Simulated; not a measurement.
# Settings and their price: ThTi2O6 (C2/m) (216 atoms)

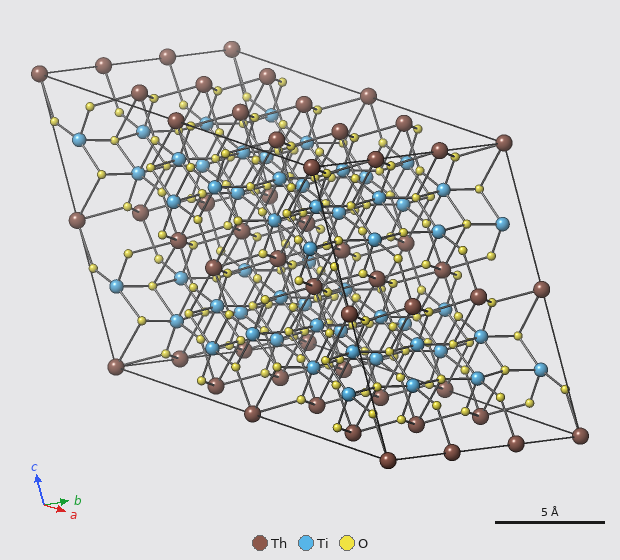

The cell (thorium brown, titanium blue, oxygen yellow). Some periodic images of atoms are drawn too.

The cell holds 216 atoms: 24 Th, 48 Ti and 144 O. Cell: a = 19.644 Å, b = 11.472 Å, c = 14.072 Å, α = 90.0°, β = 118.8°, γ = 90.0°. It derives from ThTi2O6 (C2/m), repeated 2×3×2. ThTi2O6, space group C2/m, structure from the Crystallography Open Database, 2 x 3 x 2 conventional cells; every coordinate displaced by a Gaussian of 0.02 Å.

Geometry: as built.

Reference run: Kohn-Sham DFT, PBE, PAW (set soft_2), plane waves, cutoff 420 eV, Γ point, fermi-dirac smearing of 0.025 eV.

```
r.m.s. force component                           : 0.8481 eV/Å
pressure                                         : 4.808 GPa
gap (highest filled to lowest empty level) : 3.119 eV
SCF cycles                                       : 10
time                                             : 7.3 s on 1 × NVIDIA H100 80GB HBM3 with 6 threads of AMD EPYC 7R13 (Zen 3), shared host
```

**Question.** The same geometry is run again with each of these changes. How far do the results move, and how long does each run take?
- support functions low
- r2SCAN+rVV10 (500 eV)
- functional HSE06
- functional RPBE
- cutoff 300 eV
- own harder PAW set (930 eV)
- cutoff 600 eV
- k-mesh 2×2×2
- functional BLYP
- scf.occupations.method = "methfessel_paxton" and scf.occupations.width = 0.001

Differences are against the plane-wave reference (Kohn-Sham DFT, PBE, PAW (set soft_2), plane waves), whose r.m.s. force component is 0.848 eV/Å. Energies are set beside the reference only for runs with its functional, potentials and electron count. The program adds a Pulay correction for the finite basis to its stress, so pressure follows the cutoff otherwise than in a code without one. Times are for 1 × NVIDIA H100 80GB HBM3 with 6 threads of AMD EPYC 7R13 (Zen 3), shared host. The reference's time includes grids, which some other runs skip.

| run | Δ force, r.m.s. (meV/Å) | share of r.m.s. force (%) | Δ energy (meV/atom) | Δ pressure (GPa) | Δ gap (eV) | cycles | time | host memory (GiB) | planned on the GPU (GiB) |
| --- | --- | --- | --- | --- | --- | --- | --- | --- | --- |
| reference | - | - | - | - | - | 10 | 7.3 s | 2.0 | 9.7 |
| support functions low | 1.49 | 0.176 | -5.49 | -0.0226 | -2.0e-4 | 10 | 19 s | 3.3 | 9.3 |
| r2SCAN+rVV10 (500 eV) | 88.0 | 10.4 | - | -4.55 | 0.373 | 12 | 16 s | 2.7 | 12 |
| functional HSE06 | 180 | 21.2 | - | -5.43 | 1.58 | 26 | 5.6 min | 17 | 14 |
| functional RPBE | 51.9 | 6.12 | - | 4.00 | 0.0321 | 11 | 6.9 s | 2.0 | 9.7 |
| cutoff 300 eV | 100 | 11.8 | 340 | -0.849 | -0.016 | 11 | 5.8 s | 1.6 | 7.2 |
| own harder PAW set (930 eV) | 4.15 | 0.489 | - | 0.0526 | -0.0061 | 16 | 21 s | 6.1 | 26 |
| cutoff 600 eV | 1.17 | 0.138 | -4.40 | -0.0171 | -3.0e-4 | 10 | 8.7 s | 2.7 | 14 |
| k-mesh 2×2×2 | 14.3 | 1.68 | 2.01 | 0.0663 | -0.0309 | 10 | 27 s | 10.0 | 61 |
| functional BLYP | 40.3 | 4.75 | - | 5.23 | -0.0051 | 12 | 7 s | 2.0 | 9.7 |
| scf.occupations.method = "methfessel_paxton" and scf.occupations.width = 0.001 | 0.004 | 5.0e-4 | 0 | 0 | 0 | 10 | 6.9 s | 2.0 | 9.7 |

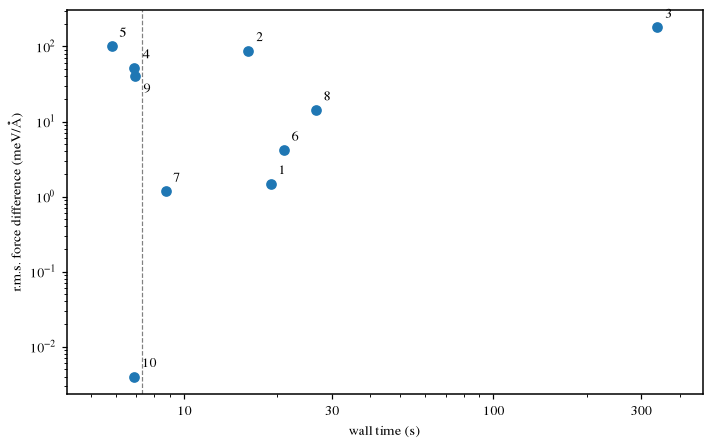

Force difference from the reference against wall time; the dashed line marks the reference's time. Points: 1 support functions low; 2 r2SCAN+rVV10 (500 eV); 3 functional HSE06; 4 functional RPBE; 5 cutoff 300 eV; 6 own harder PAW set (930 eV); 7 cutoff 600 eV; 8 k-mesh 2×2×2; 9 functional BLYP; 10 scf.occupations.method = "methfessel_paxton" and scf.occupations.width = 0.001.

Among the changes of functional, dispersion, potentials or spin set against this reference, functional HSE06 moves the forces most, by 180 meV/Å r.m.s. (21 %). Among numerical settings the force difference runs from 0.004 meV/Å (scf.occupations.method = "methfessel_paxton" and scf.occupations.width = 0.001) to 100 meV/Å (cutoff 300 eV). The tighter setting k-mesh 2×2×2 moves forces by 1.7 %, so the reference isn't converged in that respect. At 216 atoms the run with support functions low takes roughly 2.6 times the time of plane waves (whose run also made extra analyses, so the like-for-like ratio is larger), in 10 SCF cycles against 10. Differences between support functions and plane waves include what basis error the plane-wave run still has. The gap changes by +1.58 eV with HSE06. 

[Logs are printed without paths, hosts, clocks, repeated set-up lines and the standing remarks that a program may print on its own settings, such as how far it seeks lower states.]

[Hosts, paths, dates, database ids (printed as entryN), source tags and the programs' standing remarks are cut or masked in the printed files.]
